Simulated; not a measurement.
# Phonons of LiBr, coloured by their Grüneisen parameters

LiBr, cubic, space group Fm3̄m (No. 225), with a = 5.379 Å. Phonons computed with PBE+D3(BJ) in Quantum ESPRESSO and phonopy by finite displacements in a 3 × 3 × 3 supercell (a plane-wave cutoff of 612 eV and 6 × 6 × 6 k-points for the unit cell).

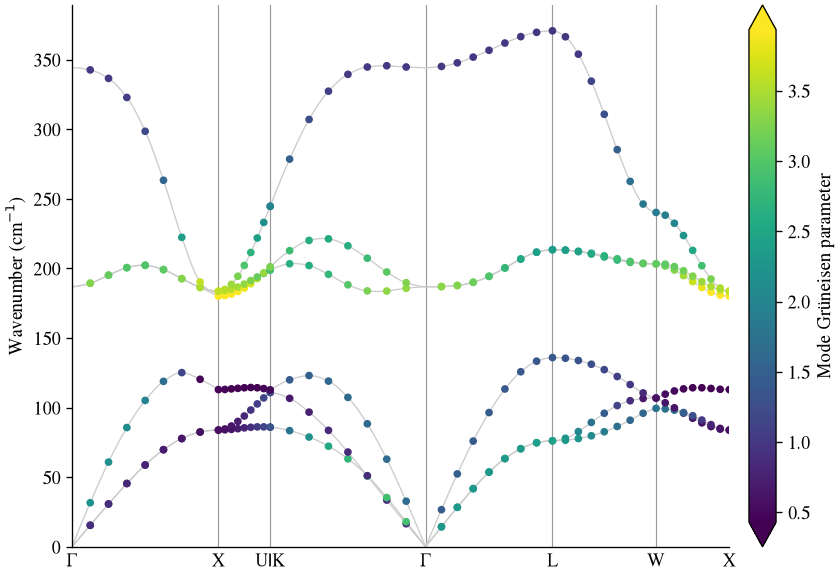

The Grüneisen parameter of a mode, −d ln ω / d ln V, tells how its frequency responds to a change of volume; here it comes from phonons at 98.0 and 102.0 % of the volume. Apart from Γ itself it runs on this path from 0.41 (between U and X, about 50 % of the way from U, 114 cm⁻¹) to 4.06 (at X, 180 cm⁻¹). All the modes shown soften when the crystal expands.

Wall times in the study that this comes from, which may hold more runs than are used here (PBE+D3(BJ), LiBr, cutoff 45 Ry), on shared hosts:

| program | run | atoms | k-mesh | supercell | hardware | runs | wall time |
| --- | --- | --- | --- | --- | --- | --- | --- |
| Quantum ESPRESSO's pw.x | SCF | 2 | 6×6×6 | – | 4 MPI ranks of Intel Xeon Platinum 8488C (Sapphire Rapids) | 1 | 3.1 s |
| Quantum ESPRESSO's pw.x | cell relaxation | 2 | 8×8×8 | – | 4 MPI ranks of Intel Xeon Platinum 8488C (Sapphire Rapids) | 1 | 16 s |
| Quantum ESPRESSO's pw.x | SCF | 2 | 8×8×8 | – | 4 MPI ranks of Intel Xeon Platinum 8488C (Sapphire Rapids) | 6 | 3.3 to 4.5 s each |
| Quantum ESPRESSO's d3hess.x | Hessian of the dispersion term | 2 | 8×8×8 | – | 1 thread of Intel Xeon Platinum 8488C (Sapphire Rapids) | 6 | 2 to 2.9 s each |
| Quantum ESPRESSO's ph.x | phonons by linear response | 2 | 8×8×8 | – | 4 MPI ranks of Intel Xeon Platinum 8488C (Sapphire Rapids) | 6 | 28 to 39 s each |
| Quantum ESPRESSO's pw.x | SCF | 54 in the unit cell | 2×2×2 | 3×3×3 | 2 MPI ranks of Intel Xeon Platinum 8488C (Sapphire Rapids) | 7 | 20 to 26 min each |

Each time is that of one step. Some steps read the files of earlier runs, which need not all be listed here.

[This study's Quantum ESPRESSO runs used version 7.5.]
